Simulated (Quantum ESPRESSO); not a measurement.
# Magnetic state of KMnAs from several starts, part 2 of 3

A self-consistent run ends on one state, which hangs on the start. Several orders of KMnAs are started in Quantum ESPRESSO and their energies compared.

Quantum ESPRESSO 7.5; PBEsol; plane waves with GBRV 1.5 PBEsol potentials, no spin-orbit coupling.

So far, absolute magnetization (μB): step 2 (run 1, typed as ferro ++) 8.48.

### 3. Start 2: antiferro +−

File pw.in:

```
&CONTROL
  calculation = 'scf'
  prefix = 'pwscf'
  outdir = './tmp'
  pseudo_dir = './pseudo'
  disk_io = 'nowf'
/
&SYSTEM
  ibrav = 0
  nat = 6
  ntyp = 4
  ecutwfc = 40
  ecutrho = 280
  nbnd = 39
  occupations = 'smearing'
  smearing = 'fd'
  degauss = 0.00734986
  nspin = 2
  starting_magnetization(1) = 0
  starting_magnetization(2) = 0.2333
  starting_magnetization(3) = -0.2333
  starting_magnetization(4) = 0
/
&ELECTRONS
  conv_thr = 1.2d-08
  electron_maxstep = 150
  mixing_beta = 0.3
/
ATOMIC_SPECIES
K      39.0983 k_pbesol_v1.4.uspp.F.UPF
Mn1    54.9380 mn_pbesol_v1.5.uspp.F.UPF
Mn2    54.9380 mn_pbesol_v1.5.uspp.F.UPF
As     74.9216 as_pbesol_v1.uspp.F.UPF
CELL_PARAMETERS angstrom
   4.3718670000    0.0000000000    0.0000000000
   0.0000000000    4.3718670000    0.0000000000
   0.0000000000    0.0000000000    7.9746310000
ATOMIC_POSITIONS crystal
K       0.5000000000    0.0000000000    0.6528580000
K       0.0000000000    0.5000000000    0.3471420000
Mn1     0.5000000000    0.5000000000    0.0000000000
Mn2     0.0000000000    0.0000000000    0.0000000000
As      0.5000000000    0.0000000000    0.1707350000
As      0.0000000000    0.5000000000    0.8292650000
K_POINTS automatic
6 6 6 0 0 0
```

Run with:

```console
$ OMP_NUM_THREADS=1 mpirun -n 4 pw.x -nk 4 -in pw.in > pw.out
```

What it wrote:

```text
[banner, memory and clock lines left out]
Program PWSCF v.7.5 starts

     Message from routine setup:
     using ibrav=0 with symmetry is DISCOURAGED, use correct ibrav instead

     bravais-lattice index     =            0
     lattice parameter (alat)  =       8.2616  a.u.
     unit-cell volume          =    1028.5871 (a.u.)^3
     number of atoms/cell      =            6
     number of atomic types    =            4
     number of electrons       =        58.00
     number of Kohn-Sham states=           39
     kinetic-energy cutoff     =      40.0000  Ry
     charge density cutoff     =     280.0000  Ry
     scf convergence threshold =      1.2E-08
     mixing beta               =       0.3000
     number of iterations used =            8  plain     mixing
     Exchange-correlation= SLA  PW   PSX  PSC
                           (   1   4  10   8   0   0   0)

     celldm(1)=   8.261631  celldm(2)=   0.000000  celldm(3)=   0.000000
     celldm(4)=   0.000000  celldm(5)=   0.000000  celldm(6)=   0.000000

     crystal axes: (cart. coord. in units of alat)
               a(1) = (   1.000000   0.000000   0.000000 )
               a(2) = (   0.000000   1.000000   0.000000 )
               a(3) = (   0.000000   0.000000   1.824079 )

     reciprocal axes: (cart. coord. in units 2 pi/alat)
               b(1) = (  1.000000  0.000000  0.000000 )
               b(2) = (  0.000000  1.000000  0.000000 )
               b(3) = (  0.000000  0.000000  0.548222 )

     PseudoPot. # 1 for K  read from file:
     k_pbesol_v1.4.uspp.F.UPF
     Pseudo is Ultrasoft + core correction, Zval =  9.0

     PseudoPot. # 2 for Mn read from file:
     mn_pbesol_v1.5.uspp.F.UPF
     Pseudo is Ultrasoft + core correction, Zval = 15.0

     PseudoPot. # 3 for Mn read from file:
     mn_pbesol_v1.5.uspp.F.UPF
     Pseudo is Ultrasoft + core correction, Zval = 15.0

     PseudoPot. # 4 for As read from file:
     as_pbesol_v1.uspp.F.UPF
     Pseudo is Ultrasoft + core correction, Zval =  5.0

     atomic species   valence    mass     pseudopotential
     K                 9.00    39.09830     K ( 1.00)
     Mn1              15.00    54.93800     Mn( 1.00)
     Mn2              15.00    54.93800     Mn( 1.00)
     As                5.00    74.92160     As( 1.00)

     Starting magnetic structure
     atomic species   magnetization
     K               0.000
     Mn1             0.233
     Mn2            -0.233
     As              0.000

      8 Sym. Ops. (no inversion) found

   Cartesian axes

     site n.     atom                  positions (alat units)
         1        K      tau(   1) = (   0.5000000   0.0000000   1.1908646  )
         2        K      tau(   2) = (   0.0000000   0.5000000   0.6332144  )
         3        Mn1    tau(   3) = (   0.5000000   0.5000000   0.0000000  )
         4        Mn2    tau(   4) = (   0.0000000   0.0000000   0.0000000  )
         5        As     tau(   5) = (   0.5000000   0.0000000   0.3114341  )
         6        As     tau(   6) = (   0.0000000   0.5000000   1.5126449  )

     number of k points=    40  Fermi-Dirac smearing, width (Ry)=  0.0073
                       cart. coord. in units 2pi/alat
        k(    1) = (   0.0000000   0.0000000   0.0000000), wk =   0.0046296
        k(    2) = (   0.0000000   0.0000000   0.0913703), wk =   0.0092593
        k(    3) = (   0.0000000   0.0000000   0.1827406), wk =   0.0092593
        k(    4) = (   0.0000000   0.0000000  -0.2741109), wk =   0.0046296
        k(    5) = (   0.0000000   0.1666667   0.0000000), wk =   0.0185185
        [... 35 further k-points ...]

     Dense  grid:    81277 G-vectors     FFT dimensions: (  45,  45,  81)

     Smooth grid:    35145 G-vectors     FFT dimensions: (  36,  36,  64)

     Check: negative core charge=   -0.000018
     Generating pointlists ...
     new r_m :   0.3205 (alat units)  2.6475 (a.u.) for type    1
     new r_m :   0.2430 (alat units)  2.0075 (a.u.) for type    2
     new r_m :   0.2430 (alat units)  2.0075 (a.u.) for type    3
     new r_m :   0.2430 (alat units)  2.0075 (a.u.) for type    4

     Initial potential from superposition of free atoms

     starting charge      55.9920, renormalised to      58.0000
     Starting wfcs are   50 randomized atomic wfcs

     Self-consistent Calculation

     iteration #  1     ecut=    40.00 Ry     beta= 0.30
     Davidson diagonalization with overlap
     ethr =  1.00E-02,  avg # of iterations =  6.0

     total energy              =    -612.70085485 Ry
     estimated scf accuracy    <       9.56838166 Ry

     total magnetization       =     0.02 Bohr mag/cell
     absolute magnetization    =     5.31 Bohr mag/cell

     iteration #  2     ecut=    40.00 Ry     beta= 0.30
     Davidson diagonalization with overlap
     ethr =  1.00E-02,  avg # of iterations =  4.5

     total energy              =    -613.35401838 Ry
     estimated scf accuracy    <      31.34093768 Ry

     total magnetization       =    -0.00 Bohr mag/cell
     absolute magnetization    =     0.88 Bohr mag/cell

     [... further iterations left out ...]

     iteration # 14     ecut=    40.00 Ry     beta= 0.30
     Davidson diagonalization with overlap
     ethr =  1.06E-09,  avg # of iterations =  4.5

     negative rho (up, down):  2.195E-04 0.000E+00

     total energy              =    -616.10149949 Ry
     estimated scf accuracy    <       0.00000004 Ry

     total magnetization       =     0.00 Bohr mag/cell
     absolute magnetization    =     8.29 Bohr mag/cell

     iteration # 15     ecut=    40.00 Ry     beta= 0.30
     Davidson diagonalization with overlap
     ethr =  7.76E-11,  avg # of iterations =  7.4

     negative rho (up, down):  2.194E-04 0.000E+00

     Magnetic moment per site  (integrated on atomic sphere of radius R)
     atom   1 (R=0.320)  charge=  8.0615  magn= -0.0000
     atom   2 (R=0.320)  charge=  8.0615  magn= -0.0000
     atom   3 (R=0.243)  charge= 13.2658  magn=  3.6879
     atom   4 (R=0.243)  charge= 13.2651  magn= -3.6878
     atom   5 (R=0.243)  charge=  3.0175  magn=  0.0000
     atom   6 (R=0.243)  charge=  3.0175  magn=  0.0000

     End of self-consistent calculation

     [... lines left out ...]
     the Fermi energy is     7.1907 ev

!    total energy              =    -616.10149955 Ry
     estimated scf accuracy    <       0.00000001 Ry
     smearing contrib. (-TS)   =      -0.00059807 Ry
     internal energy E=F+TS    =    -616.10090148 Ry

     The total energy is F=E-TS. E is the sum of the following terms:
     one-electron contribution =    -469.28821979 Ry
     hartree contribution      =     249.50404772 Ry
     xc contribution           =    -133.26447173 Ry
     ewald contribution        =    -263.05225768 Ry

     total magnetization       =     0.00 Bohr mag/cell
     absolute magnetization    =     8.29 Bohr mag/cell

     convergence has been achieved in  15 iterations
```

The job ended after 1.7 min (4 MPI ranks of Arm Neoverse V2, shared host; peak memory 0.84 GiB; 6.8 min of CPU time).

Spin moment in the atom's sphere by atom:

| atom | spin moment in the atom's sphere (μB) |
| --- | --- |
| K1 | 0.00 |
| K2 | 0.00 |
| Mn3 | 3.69 |
| Mn4 | -3.69 |
| As5 | 0.00 |
| As6 | 0.00 |

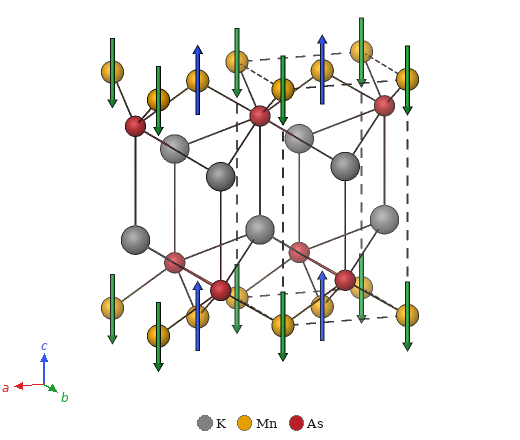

Spin moment in the atom's sphere as arrows, the longest 3.69 μB. Up and down stand for the sign. Arrows give size and sign along the axis of quantisation, drawn up and down the page. The two directions have two colours. 2×1×1 cells are drawn. Some periodic images of atoms are drawn too.

This step gave:

```yaml
smearing_term_ts: 0.008137 eV
magnetization: 0 μB
absolute_magnetization: 8.292 μB
final_state: antiferromagnetic
```

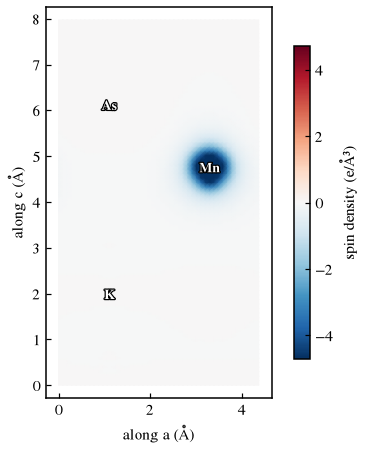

Spin density in the ac plane at fractional y = 0.000, with atoms of K and Mn and As within 0.2 Å of it. The map starts off the cell's origin, so that atoms lie inside it.

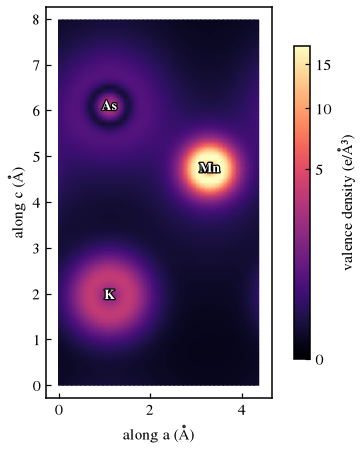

Valence density in the ac plane at fractional y = 0.000, with atoms of K and Mn and As within 0.2 Å of it. It is the smooth field of the valence electrons, not physical close to the nuclei. The map starts off the cell's origin, so that atoms lie inside it. The colour scale is stretched toward low values.

### 4. Start 3: no spin polarisation

File pw.in:

```
&CONTROL
  calculation = 'scf'
  prefix = 'pwscf'
  outdir = './tmp'
  pseudo_dir = './pseudo'
  disk_io = 'nowf'
/
&SYSTEM
  ibrav = 0
  nat = 6
  ntyp = 3
  ecutwfc = 40
  ecutrho = 280
  nbnd = 39
  occupations = 'smearing'
  smearing = 'fd'
  degauss = 0.00734986
/
&ELECTRONS
  conv_thr = 1.2d-08
  electron_maxstep = 150
  mixing_beta = 0.3
/
ATOMIC_SPECIES
K      39.0983 k_pbesol_v1.4.uspp.F.UPF
Mn     54.9380 mn_pbesol_v1.5.uspp.F.UPF
As     74.9216 as_pbesol_v1.uspp.F.UPF
CELL_PARAMETERS angstrom
   4.3718670000    0.0000000000    0.0000000000
   0.0000000000    4.3718670000    0.0000000000
   0.0000000000    0.0000000000    7.9746310000
ATOMIC_POSITIONS crystal
K       0.5000000000    0.0000000000    0.6528580000
K       0.0000000000    0.5000000000    0.3471420000
Mn      0.5000000000    0.5000000000    0.0000000000
Mn      0.0000000000    0.0000000000    0.0000000000
As      0.5000000000    0.0000000000    0.1707350000
As      0.0000000000    0.5000000000    0.8292650000
K_POINTS automatic
6 6 6 0 0 0
```

What it wrote:

```text
     [... lines left out ...]
Program PWSCF v.7.5 starts
     [... lines left out ...]
     number of atoms/cell      =            6
     [... lines left out ...]
     number of electrons       =        58.00
     number of Kohn-Sham states=           39
     kinetic-energy cutoff     =      40.0000  Ry
     charge density cutoff     =     280.0000  Ry
     scf convergence threshold =      1.2E-08
     [... lines left out ...]
     16 Sym. Ops., with inversion, found ( 8 have fractional translation)
     [... lines left out ...]
     number of k points=    40  Fermi-Dirac smearing, width (Ry)=  0.0073
     [... lines left out ...]
     iteration # 18     ecut=    40.00 Ry     beta= 0.30
     [... lines left out ...]
     the Fermi energy is     6.9456 ev
!    total energy              =    -615.91873279 Ry
     estimated scf accuracy    <          4.7E-09 Ry
     smearing contrib. (-TS)   =      -0.02549660 Ry
     [... lines left out ...]
     convergence has been achieved in  18 iterations
```

Wall time 62 s (4 MPI ranks); peak memory 0.68 GiB.

Numbers from this step:

```yaml
smearing_term_ts: 0.3469 eV
final_state: non-magnetic (no spin polarisation)
```

### 5. Energies of the orders

An order is kept where moments of 0.15 μB or more survive with the typed signs; meshes match where a doubled cell samples the same k points as the first cell.

Orders:

| start | final state | typed order kept | energy over the lowest (meV a seeded atom) | largest site moment (μB) | net moment (μB a cell of the first run) | mesh matched | CPU time (s) |
| --- | --- | --- | --- | --- | --- | --- | --- |
| ferro ++ | ferromagnetic | yes | 395.4 | 3.646 | 8.175 | yes | 442 |
| antiferro +- | antiferromagnetic | yes | 0 | 3.688 | 0 | yes | 409.3 |
| no spin polarisation | non-magnetic | - | 1243 | 0 | 0 | yes | 248.5 |

### 6. The lowest state again, with its states saved

File pw.in:

```
&CONTROL
  calculation = 'scf'
  prefix = 'pwscf'
  outdir = './tmp'
  pseudo_dir = './pseudo'
  disk_io = 'low'
/
&SYSTEM
  ibrav = 0
  celldm(1) = 8
  nat = 6
  ntyp = 4
  ecutwfc = 40
  ecutrho = 280
  nbnd = 43
  occupations = 'smearing'
  smearing = 'fd'
  degauss = 0.00734986
  nspin = 2
  starting_magnetization(1) = 0
  starting_magnetization(2) = 0.2333
  starting_magnetization(3) = -0.2333
  starting_magnetization(4) = 0
/
&ELECTRONS
  conv_thr = 1.2d-08
  electron_maxstep = 150
  mixing_beta = 0.3
/
ATOMIC_SPECIES
K      39.0983 k_pbesol_v1.4.uspp.F.UPF
Mn1    54.9380 mn_pbesol_v1.5.uspp.F.UPF
Mn2    54.9380 mn_pbesol_v1.5.uspp.F.UPF
As     74.9216 as_pbesol_v1.uspp.F.UPF
CELL_PARAMETERS alat
   1.0327039104112    0.0000000000000    0.0000000000000
   0.0000000000000    1.0327039104112    0.0000000000000
   0.0000000000000    0.0000000000000    1.8837335668688
ATOMIC_POSITIONS crystal
K       0.5000000000    0.0000000000    0.6528580000
K       0.0000000000    0.5000000000    0.3471420000
Mn1     0.5000000000    0.5000000000    0.0000000000
Mn2     0.0000000000    0.0000000000    0.0000000000
As      0.5000000000    0.0000000000    0.1707350000
As      0.0000000000    0.5000000000    0.8292650000
K_POINTS automatic
6 6 6 0 0 0
```

What it wrote:

```text
     [... lines left out ...]
Program PWSCF v.7.5 starts
     [... lines left out ...]
     number of atoms/cell      =            6
     [... lines left out ...]
     number of electrons       =        58.00
     number of Kohn-Sham states=           43
     kinetic-energy cutoff     =      40.0000  Ry
     charge density cutoff     =     280.0000  Ry
     scf convergence threshold =      1.2E-08
     [... lines left out ...]
      8 Sym. Ops. (no inversion) found
     [... lines left out ...]
     number of k points=    40  Fermi-Dirac smearing, width (Ry)=  0.0073
     [... lines left out ...]
     iteration # 15     ecut=    40.00 Ry     beta= 0.30
     [... lines left out ...]
     Magnetic moment per site  (integrated on atomic sphere of radius R)
     atom   1 (R=0.331)  charge=  8.0615  magn= -0.0000
     atom   2 (R=0.331)  charge=  8.0615  magn= -0.0000
     atom   3 (R=0.251)  charge= 13.2658  magn=  3.6879
     atom   4 (R=0.251)  charge= 13.2652  magn= -3.6878
     atom   5 (R=0.251)  charge=  3.0175  magn=  0.0000
     atom   6 (R=0.251)  charge=  3.0175  magn=  0.0000
     [... lines left out ...]
     the Fermi energy is     7.1907 ev
!    total energy              =    -616.10149955 Ry
     estimated scf accuracy    <          4.7E-09 Ry
     smearing contrib. (-TS)   =      -0.00059803 Ry
     [... lines left out ...]
     total magnetization       =    -0.00 Bohr mag/cell
     absolute magnetization    =     8.29 Bohr mag/cell
     convergence has been achieved in  15 iterations
```

The job ended after 1.9 min (4 MPI ranks; peak memory 0.88 GiB; 7.4 min of CPU time).

Read from the output:

```yaml
smearing_term_ts: 0.008137 eV
magnetization: 0 μB
absolute_magnetization: 8.292 μB
final_state: antiferromagnetic
largest_moment: 3.688 μB
```

[end of part 2 of 3]

[Logs and program files are shortened in this print: banners, set-up blocks, solver, clock and traceback lines can be left out without a mark of their own.]

[Logs are printed without paths, hosts, clocks, repeated set-up lines and the standing remarks that a program may print on its own settings, such as how far it seeks lower states.]

[Hosts, paths, dates, database ids (printed as entryN), source tags and the programs' standing remarks are cut or masked in the printed files.]

[Where a cell is said to come from a database of computed structures, the database is the Materials Project.]
